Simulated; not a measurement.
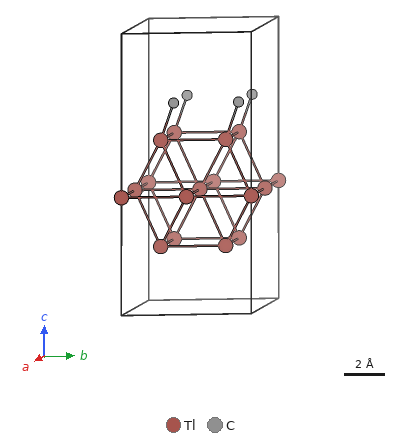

**Figure 1.** The starting structure (ball-and-stick view of the 2 × 2 repeat of the cell, with the vacuum cut short, seen slightly off an axis). An atom can appear more than once, as a periodic image.

# Tl3C: geometry relaxation (part 1 of 2)

- system: Tl3C (slab, 4 atoms in the cell)
- method: DFT PBEsol, scalar-relativistic, plane waves, PAW, no spin polarisation

The structure derives from an entry of the Crystallography Open Database. The input holds or restrains some coordinates. Forces given for the steps count only the free coordinates. It belongs to a series of runs on one base structure; here: C over the place (1/4, 1/4) of the surface cell, its height relaxed.

## The input
```yaml
crystal:
  lattice:
    - [3.3348130646, 0.0, 0.0]
    - [-1.1116043549, 3.1440919093, 0.0]
    - [0.0, 0.0, 24.4457269306]
  atoms:
    - { symbol: Tl, position: [0.5, 0.5, 0.3477090301] }
    - { symbol: Tl, position: [0.0, 0.0, 0.4590930553] }
    - { symbol: Tl, position: [0.5, 0.5, 0.5704770805] }
    - { symbol: C, position: [0.75, 0.75, 0.6522909699] }
basis:
  ecutwfc: 420
kpoints:
  mp_grid: { grid: [9, 9, 1] }
hamiltonian:
  xc: pbesol
scf:
  occupations: { method: gaussian, width: 0.1 }
output:
  forces: true
  eigenvalues: true
  write_density: true
  write_potential: true
  elf: true
  volumetric_format: npy
relax:
  adjacent_minimum: "off"
  f_tol: 0.02
  max_steps: 25
  constraints: [{ sites: [0, 1, 2] }, { site: 3, fix: xy }]
efield:
  axis: 3
  dipole_correction: true
  ramp_width: 0.04
```

Run on 1 thread of an Arm (aarch64) CPU, shared host.

Command:
```bash
dft run input.yaml --threads 1 --pin off --max-ram 3072MiB --backend cpu --events-out ev --progress --plain --runs-dir out
```

## Output
```
Engine: dft, aarch64-unknown-linux-gnu
Pseudopotentials: kind: paw
Pseudopotential: Tl, paw, valence charge 13, recommended cutoff 420 eV (normal), Tl.paw
Pseudopotential: C, paw, valence charge 4, recommended cutoff 420 eV (normal), C.paw
Functional definition: PBEsol
  exchange = pbesol_x
  correlation = pbesol_c
Crystal: 4 atoms, lattice volume = 256.312 Å³
Basis set: ecut = 420 eV, 5023 PW (Γ), exchange–correlation on 48×48×360 points (8 copies of the dense FFT grid, shifted against one another)
Bands: 26, of which v1, the nominal top of the filled ones, is band 22 counted from 1 (21 counted from 0)
Symmetry: 2 space group operations
Space group: Cm (ITA 8), of the structure as read, at distance tolerance 6.4e-5 Å
k-points: 25 of 81 (time reversal used)
Non-local potential: Tl, projectors of the file, l = 0: 2, l = 1: 2, l = 2: 2, l = 3: 1
Non-local potential: C, projectors of the file, l = 0: 2, l = 1: 2, l = 2: 1
PAW form: soft (Blöchl's): semilocal exchange-correlation on the pseudo side does not see the compensation charge
PAW frozen core: Tl, regenerated for the run's functional, and the local potential with it (the file was generated under x = pbe(κ = 0.804, μ = 0.2195149727645171), c = pbe(β = 0.06672455060314922))
PAW frozen core: C, regenerated for the run's functional, and the local potential with it (the file was generated under x = pbe(κ = 0.804, μ = 0.2195149727645171), c = pbe(β = 0.06672455060314922))
PAW one-centre angular grid: Tl, 590 points (default); XC on 64 Gauss nodes
PAW one-centre angular grid: C, 110 points (default); XC on 64 Gauss nodes
Initial density: superposition of atomic densities (neutral atoms: chi_scale 0, normalization atom), corrected by the library's trained network
Initial wavefunctions: pseudopotential atomic-orbital guess
Functional: x = pbesol(κ = 0.804, μ = 0.12345679012345678), c = pbesol(β = 0.046)
SCF iter   1: F=—  HF=-34126.925068 eV  |F-HF|=—  |Δ(HF+E_count)|=         —  Δρ=1.36e-2  dr2=6.56e0  ethr=1.77e-3  p=-0.205 e·Å  D=-1.44e-1 V/Å  ΔV_dip=3.53 eV  dr2_dipole=2.89e0  V_vac-E_F(+/−)=6.85/3.32 eV  ⟨swp⟩=7.6  Hψ=3405  notcnv=0
efield: sawtooth ramp at fractional position 0.9800 (placed from the atoms, in the widest stretch of the axis that holds none; the zero of the levels goes with the place), width 0.0400; the density the first Hamiltonian is built on has a dipole p = -0.205 e·Å; the dipole correction subtracts the counter field D = -1.44e-1 V/Å, which shifts the + side's vacuum level by +3.53 eV against the − side's; the planar-averaged density in the ramp window peaks in size at 4.4e-6 e/Å³
preconditioner: auto → LDOS  [metal: Δε(μ)=0.008 eV  Ē_g=11.129 eV  σ=0.100 eV  W_gap=0.04  n_scr=26 (ndim 8)  ℏωp=15.2 eV  f_vac=0.555  D(μ)=4.25/eV (n_scr^D=12)  β→1.0]
SCF iter   2: F=—  HF=-34126.774058 eV  |F-HF|=—  |Δ(HF+E_count)|=   1.51e-1  Δρ=4.13e-3  dr2=2.35e-1  ethr=1.77e-3  p=-0.171 e·Å  D=-1.21e-1 V/Å  ΔV_dip=2.95 eV  dr2_dipole=6.69e-2  V_vac-E_F(+/−)=6.47/3.52 eV  ⟨swp⟩=1.7  Hψ=903  notcnv=0  defer=6
SCF iter   3: F=—  HF=-34126.766779 eV  |F-HF|=—  |Δ(HF+E_count)|=   7.28e-3  Δρ=1.73e-3  dr2=3.44e-2  ethr=5.48e-4  p=-0.175 e·Å  D=-1.24e-1 V/Å  ΔV_dip=3.02 eV  dr2_dipole=9.96e-3  V_vac-E_F(+/−)=6.46/3.44 eV  ⟨swp⟩=1.3  Hψ=656  notcnv=0  defer=7
SCF iter   4: F=—  HF=-34126.765382 eV  |F-HF|=—  |Δ(HF+E_count)|=   1.40e-3  Δρ=3.89e-4  dr2=8.21e-4  ethr=7.99e-5  p=-0.174 e·Å  D=-1.23e-1 V/Å  ΔV_dip=3.00 eV  dr2_dipole=9.52e-5  V_vac-E_F(+/−)=6.44/3.44 eV  ⟨swp⟩=1.7  Hψ=671  notcnv=0  defer=7
SCF iter   5: F=—  HF=-34126.765584 eV  |F-HF|=—  |Δ(HF+E_count)|=   2.02e-4  Δρ=1.10e-4  dr2=3.36e-5  ethr=1.91e-6  p=-0.174 e·Å  D=-1.23e-1 V/Å  ΔV_dip=3.00 eV  dr2_dipole=3.41e-7  V_vac-E_F(+/−)=6.44/3.44 eV  ⟨swp⟩=2.0  Hψ=824  notcnv=0  defer=7
SCF iter   6: F=—  HF=-34126.765587 eV  |F-HF|=—  |Δ(HF+E_count)|=   3.66e-6  Δρ=3.65e-5  dr2=1.18e-5  ethr=2.33e-8  p=-0.174 e·Å  D=-1.23e-1 V/Å  ΔV_dip=3.00 eV  dr2_dipole=3.78e-6  V_vac-E_F(+/−)=6.44/3.44 eV  ⟨swp⟩=16.8  Hψ=7811  notcnv=0
iter 7 did not close the SCF: its close was put off until two iterations running show no level that it waits for move by more than its bar (scf_convergence_deferred on its scf_iter line)
SCF iter   7: F=-34126.765588 eV  HF=-34126.765588 eV  |F-HF|=9.19e-8  |Δ(HF+E_count)|=   3.05e-7  Δρ=6.28e-6  dr2=2.33e-7  ethr=2.33e-8  p=-0.174 e·Å  D=-1.23e-1 V/Å  ΔV_dip=3.00 eV  dr2_dipole=8.35e-8  V_vac-E_F(+/−)=6.44/3.44 eV  ⟨swp⟩=12.0  Hψ=6021  notcnv=0
SCF iter   8: F=-34126.765588 eV  HF=-34126.765588 eV  |F-HF|=2.41e-9  |Δ(HF+E_count)|=   1.36e-7  Δρ=2.02e-6  dr2=1.68e-8  ethr=5.42e-10  p=-0.174 e·Å  D=-1.23e-1 V/Å  ΔV_dip=3.00 eV  dr2_dipole=1.31e-9  V_vac-E_F(+/−)=6.44/3.44 eV  ⟨swp⟩=8.2  Hψ=5266  notcnv=0
SCF 1 converged in 8 iterations: F = -34126.765588 eV  dr2 = 1.68e-8
  greatest PAW one-centre occupation: 0.963 electrons in one spin orbital (limit 2), on the Tl atom at site 2 (counted from 0), in its partial waves of l = 2
relax step   1: F+E_penalty+E_count = -34126.76558792 eV  Δ(F+E_penalty+E_count) = +0.000e0 eV  max|allowed force component| = 4.062e-1 eV/Å  Δτ_max = 0.0000 Å  (8 SCF iters, dr2 threshold 1.00e-5 eV, accepted)
Initial density: handed on by an earlier stage of this run
Initial wavefunctions: those handed on with the density
iter 1 solved again at ethr=4.73e-4 eV; its pass at ethr=3.10e-3 eV (dr2=2.04e-1 eV) is discarded
SCF iter   1: F=—  HF=-34126.785631 eV  |F-HF|=—  |Δ(HF+E_count)|=         —  Δρ=3.34e-3  dr2=2.09e-1  ethr=4.73e-4  p=-0.174 e·Å  D=-1.23e-1 V/Å  ΔV_dip=3.00 eV  dr2_dipole=8.45e-2  V_vac-E_F(+/−)=6.50/3.50 eV  ⟨swp⟩=1.0  Hψ=2021  notcnv=0  defer=7
efield: sawtooth ramp at fractional position 0.9800 (handed on by an earlier solve), width 0.0400; the density the first Hamiltonian is built on has a dipole p = -0.174 e·Å; the dipole correction subtracts the counter field D = -1.23e-1 V/Å, which shifts the + side's vacuum level by +3.00 eV against the − side's; the planar-averaged density in the ramp window peaks in size at 3.7e-7 e/Å³
preconditioner: auto → LDOS  [metal: Δε(μ)=0.044 eV  Ē_g=11.002 eV  σ=0.100 eV  W_gap=0.24  n_scr=26 (ndim 8)  ℏωp=15.2 eV  f_vac=0.558  D(μ)=4.11/eV (n_scr^D=12)  β→1.0]
SCF iter   2: F=—  HF=-34126.779963 eV  |F-HF|=—  |Δ(HF+E_count)|=   5.67e-3  Δρ=1.04e-3  dr2=3.02e-3  ethr=4.73e-4  p=-0.178 e·Å  D=-1.26e-1 V/Å  ΔV_dip=3.07 eV  dr2_dipole=3.78e-4  V_vac-E_F(+/−)=6.52/3.45 eV  ⟨swp⟩=1.2  Hψ=649  notcnv=0  defer=7
SCF iter   3: F=—  HF=-34126.780065 eV  |F-HF|=—  |Δ(HF+E_count)|=   1.02e-4  Δρ=5.67e-4  dr2=4.36e-3  ethr=7.03e-6  p=-0.176 e·Å  D=-1.24e-1 V/Å  ΔV_dip=3.04 eV  dr2_dipole=1.58e-3  V_vac-E_F(+/−)=6.49/3.46 eV  ⟨swp⟩=2.0  Hψ=1199  notcnv=0  defer=7
SCF iter   4: F=—  HF=-34126.779913 eV  |F-HF|=—  |Δ(HF+E_count)|=   1.52e-4  Δρ=1.12e-4  dr2=6.38e-5  ethr=7.03e-6  p=-0.176 e·Å  D=-1.24e-1 V/Å  ΔV_dip=3.04 eV  dr2_dipole=6.09e-6  V_vac-E_F(+/−)=6.49/3.45 eV  ⟨swp⟩=1.1  Hψ=647  notcnv=0  defer=7
SCF iter   5: F=-34126.779907 eV  HF=-34126.779912 eV  |F-HF|=4.66e-6  |Δ(HF+E_count)|=   7.36e-7  Δρ=4.31e-5  dr2=7.38e-6  ethr=2.40e-8  p=-0.176 e·Å  D=-1.24e-1 V/Å  ΔV_dip=3.03 eV  dr2_dipole=2.35e-7  V_vac-E_F(+/−)=6.48/3.45 eV  ⟨swp⟩=16.4  Hψ=7819  notcnv=0
SCF 2 converged in 5 iterations: F = -34126.779907 eV  dr2 = 7.38e-6
relax step   2: F+E_penalty+E_count = -34126.77990716 eV  Δ(F+E_penalty+E_count) = -1.432e-2 eV  max|allowed force component| = 5.620e-2 eV/Å  Δτ_max = 0.0600 Å  (5 SCF iters, dr2 threshold 1.03e-5 eV, accepted)
SCF iter   1: F=—  HF=-34126.780182 eV  |F-HF|=—  |Δ(HF+E_count)|=         —  Δρ=5.04e-4  dr2=4.65e-3  ethr=1.01e-4  p=-0.176 e·Å  D=-1.24e-1 V/Å  ΔV_dip=3.03 eV  dr2_dipole=1.86e-3  V_vac-E_F(+/−)=6.49/3.46 eV  ⟨swp⟩=1.0  Hψ=1050  notcnv=0
efield: sawtooth ramp at fractional position 0.9800 (handed on by an earlier solve), width 0.0400; the density the first Hamiltonian is built on has a dipole p = -0.176 e·Å; the dipole correction subtracts the counter field D = -1.24e-1 V/Å, which shifts the + side's vacuum level by +3.03 eV against the − side's; the planar-averaged density in the ramp window peaks in size at 4.0e-7 e/Å³
preconditioner: auto → LDOS  [metal: Δε(μ)=0.064 eV  Ē_g=11.032 eV  σ=0.100 eV  W_gap=0.33  n_scr=26 (ndim 8)  ℏωp=15.2 eV  f_vac=0.558  D(μ)=3.63/eV (n_scr^D=12)  β→1.0]
SCF iter   2: F=—  HF=-34126.780043 eV  |F-HF|=—  |Δ(HF+E_count)|=   1.39e-4  Δρ=1.56e-4  dr2=5.47e-5  ethr=1.08e-5  p=-0.176 e·Å  D=-1.24e-1 V/Å  ΔV_dip=3.04 eV  dr2_dipole=1.16e-6  V_vac-E_F(+/−)=6.49/3.45 eV  ⟨swp⟩=1.0  Hψ=850  notcnv=0
SCF iter   3: F=—  HF=-34126.780142 eV  |F-HF|=—  |Δ(HF+E_count)|=   9.92e-5  Δρ=9.51e-5  dr2=9.88e-5  ethr=1.27e-7  p=-0.176 e·Å  D=-1.24e-1 V/Å  ΔV_dip=3.03 eV  dr2_dipole=3.24e-5  V_vac-E_F(+/−)=6.49/3.45 eV  ⟨swp⟩=2.0  Hψ=1182  notcnv=0
SCF iter   4: F=—  HF=-34126.780138 eV  |F-HF|=—  |Δ(HF+E_count)|=   3.83e-6  Δρ=2.52e-5  dr2=2.74e-6  ethr=1.27e-7  p=-0.176 e·Å  D=-1.24e-1 V/Å  ΔV_dip=3.03 eV  dr2_dipole=2.22e-8  V_vac-E_F(+/−)=6.49/3.45 eV  ⟨swp⟩=2.7  Hψ=1206  notcnv=0
SCF iter   5: F=—  HF=-34126.780138 eV  |F-HF|=—  |Δ(HF+E_count)|=   1.70e-7  Δρ=9.69e-6  dr2=4.40e-7  ethr=6.37e-9  p=-0.176 e·Å  D=-1.24e-1 V/Å  ΔV_dip=3.03 eV  dr2_dipole=2.21e-8  V_vac-E_F(+/−)=6.48/3.45 eV  ⟨swp⟩=2.0  Hψ=1180  notcnv=0
SCF iter   6: F=-34126.780138 eV  HF=-34126.780138 eV  |F-HF|=1.04e-8  |Δ(HF+E_count)|=   1.27e-8  Δρ=2.21e-6  dr2=2.03e-8  ethr=2.33e-10  p=-0.176 e·Å  D=-1.24e-1 V/Å  ΔV_dip=3.03 eV  dr2_dipole=3.51e-11  V_vac-E_F(+/−)=6.48/3.45 eV  ⟨swp⟩=12.6  Hψ=5975  notcnv=0
SCF 3 converged in 6 iterations: F = -34126.780138 eV  dr2 = 2.03e-8
relax step   3: F+E_penalty+E_count = -34126.78013780 eV  Δ(F+E_penalty+E_count) = -2.306e-4 eV  max|allowed force component| = 3.384e-3 eV/Å  Δτ_max = 0.0087 Å  (6 SCF iters, accepted)
```

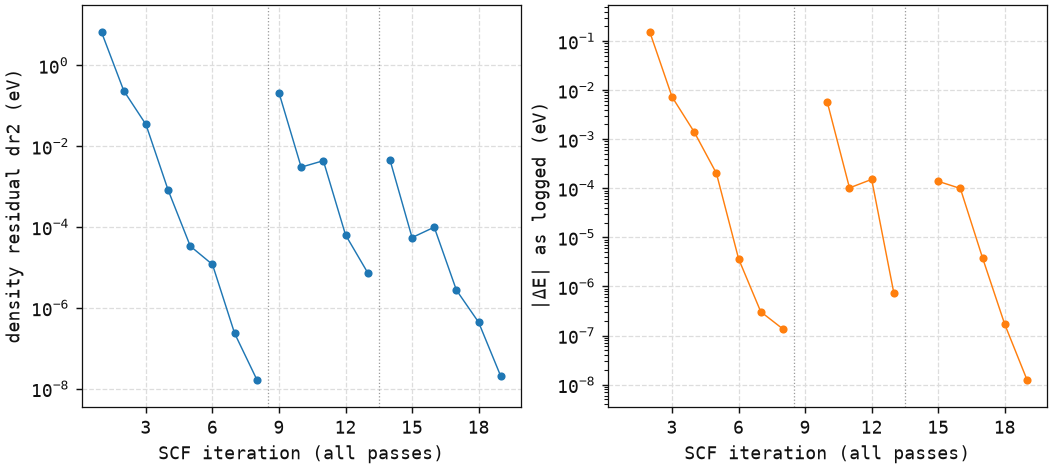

**Figure 2.** Convergence of the self-consistent field: density residual dr2 and size of the energy change against the SCF iteration. The dotted lines part the SCF passes of the relaxation: geometry steps, rejected trials and re-solves on a re-selected basis. The passes take 8, 5 and 6 iterations.

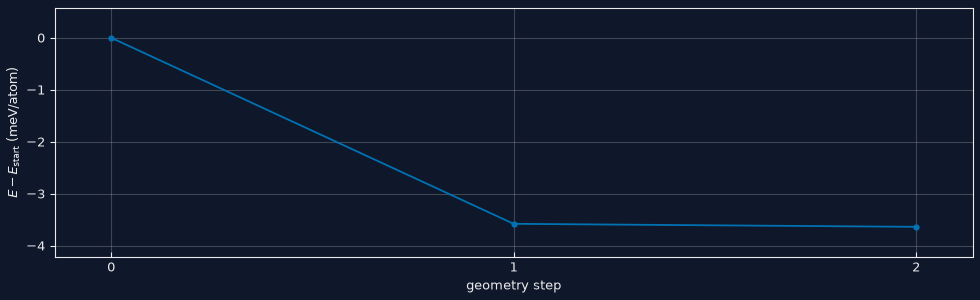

**Figure 3.** Progress of the restrained relaxation, step by step (the first geometry is step 0 here and step 1 in the log).

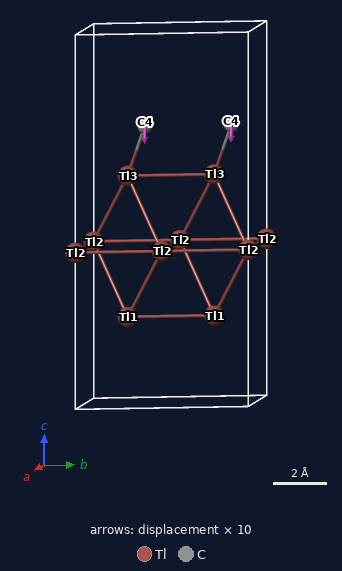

**Figure 4.** The starting structure with the displacements as pink arrows, magnified 10 times (ball-and-stick view of the 1 × 2 repeat of the cell, with the vacuum cut short, seen slightly off an axis). After 2 geometry steps the energy has fallen by 3.6 meV per atom. The largest force component goes from 0.41 to 0.0034 eV/Å. The atom that moves furthest is C4 (0.069 Å). Tl stays in place. The cell doesn't change. Distances before and after: Tl3–C4 2.220 → 2.158 Å. (Atoms are counted from 1 in the order of the input.)

Run time: the PBEsol relaxation behind this (4 atoms in its input) took 54 s of wall time on one thread (processor not recorded). The program was a development build.
